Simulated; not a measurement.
# Charge state 0 of Si_P in KPF6 (R-3)

Wanted: the geometry of Si_P at charge 0 in KPF6 (R-3), and the states that it brings. We take a cell of 64 host atoms with 1 P taken out and 1 Si put in.

Method: plane-wave PAW DFT, PBEsol and LDA; relaxation and single points of a defect supercell.

## Step 1: Starting point

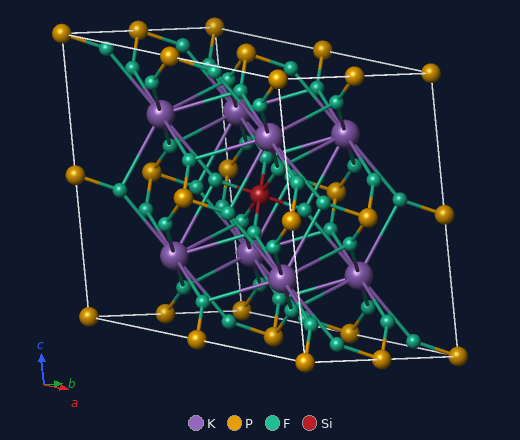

The cell as given, slightly off an axis (potassium purple, phosphorus orange, fluorine teal, silicon red). Bonds to atoms that aren't drawn are left out. Some periodic images of atoms are drawn too.

The cell holds 64 atoms: 8 K, 7 P, 48 F and 1 Si. Its edges and angles: a = 9.665 Å, b = 9.665 Å, c = 9.665 Å, α = 98.2°, β = 98.2°, γ = 98.2°. It derives from KPF6 (space group R-3). Nearest the centre at fractional (0.500, 0.500, 0.500): Si58 at 0.00 Å, F52 at 1.63 Å, F32 at 1.63 Å, F43 at 1.63 Å, F23 at 1.63 Å, F14 at 1.63 Å, F37 at 1.63 Å, K57 at 3.54 Å.

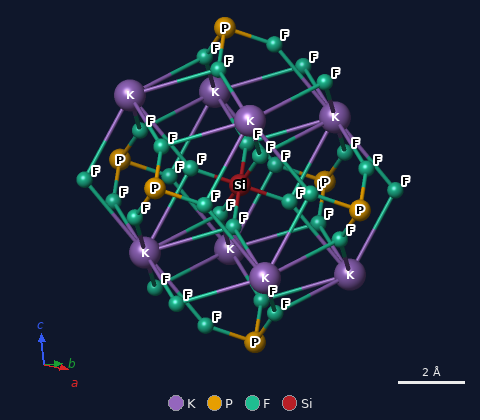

The atoms within 5 Å of the centre.

Coordinates:

```xyz
64
Lattice="7.3059 4.2181 4.7174 -7.3059 4.2181 4.7174 0.0000 -8.4361 4.7174" Properties=species:S:1:pos:R:3 pbc="T T T"
K     0.0000    0.0000    3.5380
P     0.0000    0.0000    0.0000
F    -2.4695    1.5192    3.3042
F    -0.0809   -2.8983    3.3042
F    -2.5505   -1.3791    3.7719
F     0.0809    2.8983    3.7719
F     2.4695   -1.5192    3.7719
F     2.5505    1.3791    3.3042
K     0.0000   -4.2181    5.8967
P     0.0000   -4.2181    2.3587
F    -2.4695   -2.6988    5.6629
F    -0.0809   -7.1163    5.6629
F    -2.5505   -5.5971    6.1306
F     0.0809   -1.3198    6.1306
F     2.4695   -5.7373    6.1306
F     2.5505   -2.8390    5.6629
K    -3.6529    2.1090    5.8967
P    -3.6529    2.1090    2.3587
F    -6.1225    3.6283    5.6629
F    -3.7339   -0.7893    5.6629
F    -6.2034    0.7300    6.1306
F    -3.5720    5.0073    6.1306
F    -1.1834    0.5898    6.1306
F    -1.1025    3.4881    5.6629
K    -3.6529   -2.1090    8.2554
P    -3.6529   -2.1090    4.7174
F    -6.1225   -0.5898    8.0216
F    -3.7339   -5.0073    8.0216
F    -6.2034   -3.4881    8.4893
F    -3.5720    0.7893    8.4893
F    -1.1834   -3.6283    8.4893
F    -1.1025   -0.7300    8.0216
K     3.6529    2.1090    5.8967
P     3.6529    2.1090    2.3587
F     1.1834    3.6283    5.6629
F     3.5720   -0.7893    5.6629
F     1.1025    0.7300    6.1306
F     3.7339    5.0073    6.1306
F     6.1225    0.5898    6.1306
F     6.2034    3.4881    5.6629
K     3.6529   -2.1090    8.2554
P     3.6529   -2.1090    4.7174
F     1.1834   -0.5898    8.0216
F     3.5720   -5.0073    8.0216
F     1.1025   -3.4881    8.4893
F     3.7339    0.7893    8.4893
F     6.1225   -3.6283    8.4893
F     6.2034   -0.7300    8.0216
K     0.0000    4.2181    8.2554
P     0.0000    4.2181    4.7174
F    -2.4695    5.7373    8.0216
F    -0.0809    1.3198    8.0216
F    -2.5505    2.8390    8.4893
F     0.0809    7.1163    8.4893
F     2.4695    2.6988    8.4893
F     2.5505    5.5971    8.0216
K     0.0000    0.0000   10.6141
Si    0.0000    0.0000    7.0761
F    -2.4695    1.5192   10.3803
F    -0.0809   -2.8983   10.3803
F    -2.5505   -1.3791   10.8480
F     0.0809    2.8983   10.8480
F     2.4695   -1.5192   10.8480
F     2.5505    1.3791   10.3803
```

Known beforehand: the electronic dielectric constant, (1.88, 1.88, 1.92), and the static one, (7.64, 7.64, 5.17), computed on the host (DFPT, PBEsol).

The cell's shortest repeat is 9.7 Å.

The total moment is held at 1 μB.

## Step 2: Relaxation, PBEsol

Random displacements of about 0.03 Å break the site symmetry at the start, so that the relaxation can reach a distorted minimum if there is one. Forces are taken at one point at (¼, ¼, ¼). The electron count is odd, so at least one spin is unpaired; this run locks the moment at 1 μB.

The input, q0_M1.relax/input.yaml:

```yaml
crystal:
  lattice:
    - [3.65294298, 2.10902761, 2.35869557]
    - [-3.65294298, 2.10902761, 2.35869557]
    - [0.0, -4.21805522, 2.35869557]
  atoms:
    - { symbol: K, position: [0.5, 0.5, 0.5] }
    - { symbol: P, position: [0.0, 0.0, 0.0] }
    - { symbol: F, position: [0.24899483, 0.92503077, 0.22684005] }
    - { symbol: F, position: [0.22684005, 0.24899483, 0.92503077] }
    - { symbol: F, position: [0.07496923, 0.77315995, 0.75100517] }
    - { symbol: F, position: [0.77315995, 0.75100517, 0.07496923] }
    - { symbol: F, position: [0.75100517, 0.07496923, 0.77315995] }
    - { symbol: F, position: [0.92503077, 0.22684005, 0.24899483] }
  supercell: [2, 2, 2]
  defects: [{ substitution: { at: 57, symbol: Si } }]
basis:
  ecutwfc: 420
  xc_grid: 2
hamiltonian:
  xc: pbesol
kpoints:
  mp_grid: { grid: [1, 1, 1], shift: [0.25, 0.25, 0.25] }
magnetization:
  spin_polarized: true
  initial_magnetization: 1
  spin_locking: { lock_magnetization: hard }
scf:
  occupations: { method: fixed }
  max_iter: 80
output:
  forces: true
  charged_corrections: { epsilon: [1.88, 1.88, 1.92], static_epsilon: [7.64, 7.64, 5.17] }
relax:
  f_tol: 0.01
  max_steps: 80
  random_displacement: { amplitude: 0.03, seed: 8061 }
checkpoint:
  write: "../q0_M1.relax.run"
  compress: false
  write_wavefunctions: true
  write_every: 100000
```

Started as:

```sh
dft run input.yaml --threads 2 --pin off --max-ram 3768MiB --backend cpu --events-out ev --progress --plain --runs-dir out
```

Numbers of over 12 decimals in the logs are rounded to 6 here.

What it wrote:

```text
[... repeated set-up lines and file paths are left out, and long positions are rounded to six places ...]
Engine: dft, aarch64-unknown-linux-gnu
Pseudopotentials: kind: paw
Pseudopotential: K, paw, valence charge 9, recommended cutoff 420 eV (normal), K.paw
Pseudopotential: P, paw, valence charge 5, recommended cutoff 420 eV (normal), P.paw
Pseudopotential: F, paw, valence charge 7, recommended cutoff 420 eV (normal), F.paw
Pseudopotential: Si, paw, valence charge 4, recommended cutoff 420 eV (normal), Si.paw
Functional definition: PBEsol
  exchange = pbesol_x
  correlation = pbesol_c
Crystal: 64 atoms, lattice volume = 872.245 Å³
Basis set: ecut = 420 eV, 17013 PW (Γ), exchange–correlation on 144×144×144 points (8 copies of the dense FFT grid, shifted against one another)
Bands: 288, of which v1, the nominal top of the filled ones, is band 224 counted from 1 (223 counted from 0)
Symmetry: 1 space group operations
k-points: 1
Non-local potential: K, projectors of the file, l = 0: 3, l = 1: 2, l = 2: 2
Non-local potential: P, projectors of the file, l = 0: 2, l = 1: 2, l = 2: 2
Non-local potential: F, projectors of the file, l = 0: 2, l = 1: 2, l = 2: 1
Non-local potential: Si, projectors of the file, l = 0: 2, l = 1: 2, l = 2: 2
PAW form: soft (Blöchl's): semilocal exchange-correlation on the pseudo side does not see the compensation charge
PAW frozen core: K, regenerated for the run's functional, and the local potential with it (the file was generated under x = pbe(κ = 0.804, μ = 0.219515), c = pbe(β = 0.066725))
PAW frozen core: P, regenerated for the run's functional, and the local potential with it (the file was generated under x = pbe(κ = 0.804, μ = 0.219515), c = pbe(β = 0.066725))
PAW frozen core: F, regenerated for the run's functional, and the local potential with it (the file was generated under x = pbe(κ = 0.804, μ = 0.219515), c = pbe(β = 0.066725))
PAW frozen core: Si, regenerated for the run's functional, and the local potential with it (the file was generated under x = pbe(κ = 0.804, μ = 0.219515), c = pbe(β = 0.066725))
PAW one-centre angular grid: K, 110 points (default); XC on 64 Gauss nodes
PAW one-centre angular grid: P, 110 points (default); XC on 64 Gauss nodes
PAW one-centre angular grid: F, 110 points (default); XC on 64 Gauss nodes
PAW one-centre angular grid: Si, 110 points (default); XC on 64 Gauss nodes
Initial density: superposition of atomic densities (chi_scale 0.1, normalization cell, long waves kept (reshape's long-wave potential 0.03 eV rms))
Starting moments: Σ|m| = 1 μB on 64 of 64 sites
Initial wavefunctions: pseudopotential atomic-orbital guess
Functional: x = pbesol(κ = 0.804, μ = 0.123457), c = pbesol(β = 0.046)
SCF iter   1: F=—  HF=-56426.092420 eV  |F-HF|=—  |Δ(HF+E_count)|=         —  Δρ=3.51e-2 (↑3.49e-2 ↓3.51e-2)  dr2=6.29e1  dr2_m=4.96e-2  M=1.000 μB ∫|m|=1.037 μB  β_m=0.30  ethr=3.10e-3  ⟨swp⟩=8.0  Hψ=2020  notcnv=0  defer=122
preconditioner: auto → Resta (q_TF=auto, 2.441 Å⁻¹)  ε∞=3.2  [insulator: Δε(μ)=0.119 eV  Ē_g=17.685 eV  n_scr=212 (ndim 8)  ℏωp=26.1 eV  f_vac=0.071  ε∞_Penn≈3.2]
spin=Collinear: Resta preconditioning applied to the charge; magnetization (m = ρ↑ − ρ↓) channel mixes plain (no charge-response kernel on spin).
SCF iter   2: F=—  HF=-56411.740886 eV  |F-HF|=—  |Δ(HF+E_count)|=    1.44e1  Δρ=2.68e-2 (↑2.40e-2 ↓2.68e-2)  dr2=2.99e1  dr2_m=3.36e-1  M=1.000 μB ∫|m|=1.087 μB  β_m=0.58  ethr=3.10e-3  ⟨swp⟩=6.0  Hψ=1074  notcnv=0  defer=124
SCF iter   3: F=—  HF=-56401.216174 eV  |F-HF|=—  |Δ(HF+E_count)|=    1.05e1  Δρ=2.98e-2 (↑1.28e-2 ↓2.98e-2)  dr2=1.39e1  dr2_m=8.82e-1  M=1.000 μB ∫|m|=1.193 μB  β_m=0.49  ethr=3.10e-3  ⟨swp⟩=6.0  Hψ=1083  notcnv=0  defer=123
SCF iter   4: F=—  HF=-56397.963094 eV  |F-HF|=—  |Δ(HF+E_count)|=    3.25e0  Δρ=1.64e-2 (↑5.21e-3 ↓1.64e-2)  dr2=4.14e0  dr2_m=4.19e-1  M=1.000 μB ∫|m|=1.145 μB  β_m=0.65  ethr=3.10e-3  ⟨swp⟩=4.5  Hψ=996  notcnv=0  defer=123
SCF iter   5: F=—  HF=-56397.707331 eV  |F-HF|=—  |Δ(HF+E_count)|=   2.56e-1  Δρ=7.42e-3 (↑4.03e-3 ↓7.42e-3)  dr2=9.02e-1  dr2_m=5.45e-2  M=1.000 μB ∫|m|=1.111 μB  β_m=0.66  ethr=9.26e-4  ⟨swp⟩=5.0  Hψ=967  notcnv=0  defer=125
SCF iter   6: F=—  HF=-56397.557136 eV  |F-HF|=—  |Δ(HF+E_count)|=   1.50e-1  Δρ=8.26e-3 (↑1.99e-3 ↓8.26e-3)  dr2=6.06e-1  dr2_m=1.32e-1  M=1.000 μB ∫|m|=1.118 μB  β_m=0.61  ethr=2.02e-4  ⟨swp⟩=4.0  Hψ=933  notcnv=0  defer=125
SCF iter   7: F=—  HF=-56397.585120 eV  |F-HF|=—  |Δ(HF+E_count)|=   2.80e-2  Δρ=1.05e-2 (↑1.49e-3 ↓1.05e-2)  dr2=8.91e-1  dr2_m=1.94e-1  M=1.000 μB ∫|m|=1.117 μB  β_m=0.43  ethr=1.36e-4  ⟨swp⟩=3.0  Hψ=913  notcnv=0  defer=125
SCF iter   8: F=—  HF=-56397.508750 eV  |F-HF|=—  |Δ(HF+E_count)|=   7.64e-2  Δρ=4.42e-3 (↑6.39e-4 ↓4.42e-3)  dr2=2.05e-1  dr2_m=3.87e-2  M=1.000 μB ∫|m|=1.109 μB  β_m=0.50  ethr=1.36e-4  ⟨swp⟩=2.0  Hψ=802  notcnv=0  defer=125
SCF iter   9: F=—  HF=-56397.491918 eV  |F-HF|=—  |Δ(HF+E_count)|=   1.68e-2  Δρ=3.38e-3 (↑4.84e-4 ↓3.38e-3)  dr2=1.39e-1  dr2_m=2.22e-2  M=1.000 μB ∫|m|=1.104 μB  β_m=0.54  ethr=4.59e-5  ⟨swp⟩=3.5  Hψ=597  notcnv=0  defer=125
SCF iter  10: F=—  HF=-56397.466057 eV  |F-HF|=—  |Δ(HF+E_count)|=   2.59e-2  Δρ=1.78e-3 (↑2.84e-4 ↓1.78e-3)  dr2=5.07e-2  dr2_m=6.21e-3  M=1.000 μB ∫|m|=1.097 μB  β_m=0.53  ethr=3.10e-5  ⟨swp⟩=4.5  Hψ=799  notcnv=0  defer=125
SCF iter  11: F=—  HF=-56397.454972 eV  |F-HF|=—  |Δ(HF+E_count)|=   1.11e-2  Δρ=1.27e-3 (↑1.99e-4 ↓1.27e-3)  dr2=1.58e-2  dr2_m=3.04e-3  M=1.000 μB ∫|m|=1.093 μB  β_m=0.53  ethr=1.13e-5  ⟨swp⟩=4.5  Hψ=815  notcnv=0  defer=127
SCF iter  12: F=—  HF=-56397.453207 eV  |F-HF|=—  |Δ(HF+E_count)|=   1.76e-3  Δρ=9.26e-4 (↑2.10e-4 ↓9.26e-4)  dr2=7.92e-3  dr2_m=1.55e-3  M=1.000 μB ∫|m|=1.093 μB  β_m=0.52  ethr=3.53e-6  ⟨swp⟩=4.0  Hψ=791  notcnv=0  defer=125
SCF iter  13: F=—  HF=-56397.452785 eV  |F-HF|=—  |Δ(HF+E_count)|=   4.22e-4  Δρ=1.16e-3 (↑1.87e-4 ↓1.16e-3)  dr2=1.01e-2  dr2_m=2.29e-3  M=1.000 μB ∫|m|=1.092 μB  β_m=0.39  ethr=1.77e-6  ⟨swp⟩=3.5  Hψ=881  notcnv=0  defer=125
SCF iter  14: F=—  HF=-56397.451925 eV  |F-HF|=—  |Δ(HF+E_count)|=   8.60e-4  Δρ=1.42e-4 (↑9.47e-5 ↓1.42e-4)  dr2=7.95e-4  dr2_m=2.08e-5  M=1.000 μB ∫|m|=1.092 μB  β_m=0.41  ethr=1.77e-6  ⟨swp⟩=2.0  Hψ=762  notcnv=0  defer=125
SCF iter  15: F=—  HF=-56397.453618 eV  |F-HF|=—  |Δ(HF+E_count)|=   1.69e-3  Δρ=1.17e-4 (↑4.50e-5 ↓1.17e-4)  dr2=1.94e-4  dr2_m=3.10e-5  M=1.000 μB ∫|m|=1.092 μB  β_m=0.44  ethr=1.78e-7  ⟨swp⟩=2.5  Hψ=856  notcnv=0  defer=125
[...]
SCF iter  20: F=—  HF=-56397.453597 eV  |F-HF|=—  |Δ(HF+E_count)|=   5.06e-7  Δρ=7.32e-6 (↑3.36e-6 ↓7.32e-6)  dr2=6.29e-7  dr2_m=1.23e-7  M=1.000 μB ∫|m|=1.092 μB  β_m=0.49  ethr=4.56e-10  ⟨swp⟩=3.0  Hψ=1349  notcnv=0
SCF iter  21: F=—  HF=-56397.453597 eV  |F-HF|=—  |Δ(HF+E_count)|=   1.41e-7  Δρ=6.04e-6 (↑1.40e-6 ↓6.04e-6)  dr2=2.36e-7  dr2_m=6.83e-8  M=1.000 μB ∫|m|=1.092 μB  β_m=0.52  ethr=1.41e-10  ⟨swp⟩=3.0  Hψ=1255  notcnv=0
SCF iter  22: F=—  HF=-56397.453597 eV  |F-HF|=—  |Δ(HF+E_count)|=   4.39e-8  Δρ=5.86e-6 (↑7.82e-7 ↓5.86e-6)  dr2=2.36e-7  dr2_m=6.01e-8  M=1.000 μB ∫|m|=1.092 μB  β_m=0.37  ethr=5.28e-11  ⟨swp⟩=3.0  Hψ=1142  notcnv=0
SCF iter  23: F=-56397.453597 eV  HF=-56397.453597 eV  |F-HF|=8.43e-9  |Δ(HF+E_count)|=   1.39e-8  Δρ=1.71e-6 (↑4.67e-7 ↓1.71e-6)  dr2=2.16e-8  dr2_m=5.39e-9  M=1.000 μB ∫|m|=1.092 μB  ethr=5.28e-11  ⟨swp⟩=2.5  Hψ=1000  notcnv=0
SCF 1 converged in 23 iterations: F = -56397.453597 eV  dr2 = 2.16e-8
  greatest PAW one-centre occupation: 0.986 electrons in one spin orbital (limit 2), on the K atom at site 56 (counted from 0), in its partial waves of l = 0
relax step   1: F+E_penalty+E_count = -56397.45359743 eV  Δ(F+E_penalty+E_count) = +0.000e0 eV  max|allowed force component| = 2.344e0 eV/Å  Δτ_max = 0.0000 Å  (23 SCF iters, dr2 threshold 2.50e-6 eV, accepted)
[... the SCF cycles and remarks between the steps are left out from here to the last step ...]
relax step   2: F+E_penalty+E_count = -56397.88093047 eV  Δ(F+E_penalty+E_count) = -4.273e-1 eV  max|allowed force component| = 1.627e0 eV/Å  Δτ_max = 0.1428 Å  (13 SCF iters, dr2 threshold 1.00e-4 eV, accepted)
relax step   3: F+E_penalty+E_count = -56398.20979024 eV  Δ(F+E_penalty+E_count) = -3.289e-1 eV  max|allowed force component| = 8.956e-2 eV/Å  Δτ_max = 0.1039 Å  (12 SCF iters, dr2 threshold 1.00e-4 eV, accepted)
relax step   4: F+E_penalty+E_count = -56398.21627356 eV  Δ(F+E_penalty+E_count) = -6.483e-3 eV  max|allowed force component| = 4.171e-2 eV/Å  Δτ_max = 0.0361 Å  (15 SCF iters, dr2 threshold 5.01e-7 eV, accepted)
relax step   5: F+E_penalty+E_count = -56398.21756852 eV  Δ(F+E_penalty+E_count) = -1.295e-3 eV  max|allowed force component| = 5.176e-3 eV/Å  Δτ_max = 0.0177 Å  (13 SCF iters, dr2 threshold 1.09e-7 eV, accepted)
relax step   6: F+E_penalty+E_count = -56398.21756852 eV  Δ(F+E_penalty+E_count) = -8.004e-11 eV  max|allowed force component| = 5.179e-3 eV/Å  Δτ_max = 0.0000 Å  (2 SCF iters, accepted)
relax step   7: F+E_penalty+E_count = -56398.21799331 eV  Δ(F+E_penalty+E_count) = -4.248e-4 eV  max|allowed force component| = 1.300e-2 eV/Å  Δτ_max = 0.0142 Å  (12 SCF iters, accepted)
relax step   8: F+E_penalty+E_count = -56398.21834989 eV  Δ(F+E_penalty+E_count) = -3.566e-4 eV  max|allowed force component| = 1.220e-2 eV/Å  Δτ_max = 0.0191 Å  (11 SCF iters, dr2 threshold 1.69e-7 eV, accepted)
relax step   9: F+E_penalty+E_count = -56398.21847040 eV  Δ(F+E_penalty+E_count) = -1.205e-4 eV  max|allowed force component| = 8.866e-3 eV/Å  Δτ_max = 0.0107 Å  (12 SCF iters, dr2 threshold 1.31e-7 eV, accepted)
iter 1 solved again at ethr=1.00e-12 eV; its pass at ethr=3.10e-3 eV (dr2=3.93e-9 eV) is discarded
SCF iter   1: F=—  HF=-56398.218470 eV  |F-HF|=—  |Δ(HF+E_count)|=         —  Δρ=5.82e-7 (↑3.06e-7 ↓5.82e-7)  dr2=3.98e-9  dr2_m=4.16e-10  M=1.000 μB ∫|m|=1.095 μB  β_m=0.30  ethr=1.00e-12  ⟨swp⟩=2.0  Hψ=1775  notcnv=0  defer=121
SCF iter   2: F=-56398.218470 eV  HF=-56398.218470 eV  |F-HF|=2.04e-10  |Δ(HF+E_count)|=  6.55e-10  Δρ=4.72e-7 (↑2.17e-7 ↓4.72e-7)  dr2=2.36e-9  dr2_m=3.06e-10  M=1.000 μB ∫|m|=1.095 μB  ethr=1.00e-12  ⟨swp⟩=2.0  Hψ=1000  notcnv=0
SCF 10 converged in 2 iterations: F = -56398.218470 eV  dr2 = 2.36e-9
relax step  10: F+E_penalty+E_count = -56398.21847040 eV  Δ(F+E_penalty+E_count) = -8.149e-10 eV  max|allowed force component| = 8.864e-3 eV/Å  Δτ_max = 0.0000 Å  (2 SCF iters, accepted)
NSCF: frozen V_eff on 1 k-points
the band table was solved once a step of the walk had ended and its energy, with any forces and stress, was formed, with the checks that follow a solve (2617 applications of the Hamiltonian). They found nothing against the state; [...]
SCF converged after 2 iterations
Magnetization: 1.0000 μB (224.0000 up, 223.0000 down)
Absolute magnetization: 1.0966 μB (∫|ρ↑−ρ↓|, with the PAW one-centre terms)
Spin contamination: 0.0008 ħ² per cell (⟨S²⟩ above its minimum at these occupations)
Per-site moments (μB) at R_I (Å): [(-0.000280283, 1.184698), (-6.582721089996617e-5, 0.670532), (0.00234525, 0.670130), [... 61 left out ...]
Free energy (F): -56398.218470 eV
Harris-Foulkes:  -56398.218470 eV  (|F-HF|=2.04e-10)
Internal energy: -56398.218470 eV  (E = F + TS)
E sigma→0 (E₀):  -56398.218470 eV
Fermi energy:    0.375955 (↑ 0.375955, ↓ 0.363653) eV
--- Per-component energies (eV) ---
  E_band       = -3474.795607
  E_kinetic    = 12575.951388
  E_local      = -37752.614899  (includes V_loc(G=0)·N_el)
  E_nonlocal   = 3865.200591
  E_hartree    = 13981.491632
  E_xc         = -5340.366964
  E_vxc        = -6670.937488  (∫ρ·V_xc dr)
  E_paw        = -19769.991391  (= ΣΔE_a)
  E_vpaw       = -3455.477594  (= ΣTr[D̂ρ^β])
  E_aug_tail   = 0.099120  (compensation charges beyond the density's cutoff)
  E_ewald      = -23961.242508
  E_core_change = 3.254561  (= ΣΔE_core)
  E_smearing   = -0.000000  (= −TS)
  E_closure    = -0.000000  (closes the sum)
  Σ components = -56398.218470   (vs F -56398.218470, Δ=0.00e0)
--- Forces (eV/Å), atoms counted from 1 ---
  atom   1  K      0.00079021    -0.00010781     0.00032398
  atom   2  P     -0.00455693     0.00682722     0.00524075
  [... 11 atoms left out ...]
  atom  14  F      0.00147945     0.00056617    -0.00109267
  [... 8 atoms left out ...]
  atom  23  F      0.00199880    -0.00153736    -0.00017225
  [... 8 atoms left out ...]
  atom  32  F      0.00270713    -0.00050975    -0.00180025
  [... 4 atoms left out ...]
  atom  37  F     -0.00032746    -0.00125767    -0.00040490
  [... 5 atoms left out ...]
  atom  43  F     -0.00104633     0.00028828     0.00005834
  [... 8 atoms left out ...]
  atom  52  F      0.00161986    -0.00279303    -0.00210685
  [... 2 atoms left out ...]
  atom  55  F      0.00490059    -0.00234594     0.00345188
  [... 1 atom left out ...]
  atom  57  K     -0.00094393     0.00150037    -0.00114844
  atom  58  Si    -0.00863143     0.00259527     0.00388763
  [... 6 atoms left out ...]
  max |Σ_I F_I| component: 4.44e-6 eV/Å
--- Band table (eV) ---
  k-point 0 ↑: bands = ["-25.0495", "-25.0479", "-25.0471", "-25.0438", [... 280 left out ...] "13.6117", "13.7082", "13.7083", "13.7219"]
  k-point 0 ↓: bands = ["-25.0495", "-25.0480", "-25.0472", "-25.0439", [... 280 left out ...] "13.6143", "13.7101", "13.7102", "13.7259"]
--- Relaxed structure (10 steps of the walk, 10 accepted, 0 SCFs on fresh bases) ---
  F+E_penalty+E_count = -56398.21847040 eV   max|allowed force component| = 8.864e-3 eV/Å
  atoms:
    - { symbol: K, position: [0.251667, 0.252003, 0.252142] }
    - { symbol: P, position: [-0.000297, 4.888451692436065e-5, 0.000227] }
    [... 11 atoms left out ...]
    - { symbol: F, position: [0.375810, 0.375799, 0.538972] }
    [... 8 atoms left out ...]
    - { symbol: F, position: [0.375720, 0.538743, 0.376098] }
    [... 8 atoms left out ...]
    - { symbol: F, position: [0.461315, 0.624105, 0.624386] }
    [... 4 atoms left out ...]
    - { symbol: F, position: [0.538631, 0.375813, 0.375887] }
    [... 5 atoms left out ...]
    - { symbol: F, position: [0.624191, 0.461136, 0.624219] }
    [... 8 atoms left out ...]
    - { symbol: F, position: [0.624053, 0.624150, 0.461364] }
    [... 2 atoms left out ...]
    - { symbol: F, position: [0.880168, 0.539233, 0.382804] }
    [... 1 atom left out ...]
    - { symbol: K, position: [0.747885, 0.748032, 0.748339] }
    - { symbol: Si, position: [0.499969, 0.499893, 0.500146] }
    [... 6 atoms left out ...]
```

Run time: 11 min. Hardware: 2 threads of Arm Neoverse V2, shared host; peak memory 2.8 GiB.

(Part 1 of 3 ends here.)

[Logs are printed without paths, hosts, clocks, repeated set-up lines and the standing remarks that a program may print on its own settings, such as how far it seeks lower states.]

[Hosts, paths, dates, database ids (printed as entryN), source tags and the programs' standing remarks are cut or masked in the printed files.]

[A defect's name tells the site on which it was built; relaxed atoms can leave that site.]

[For some hosts the program warned that the k-mesh of the response run may be too coarse for force constants and the static dielectric constant; such warnings are not shown here.]
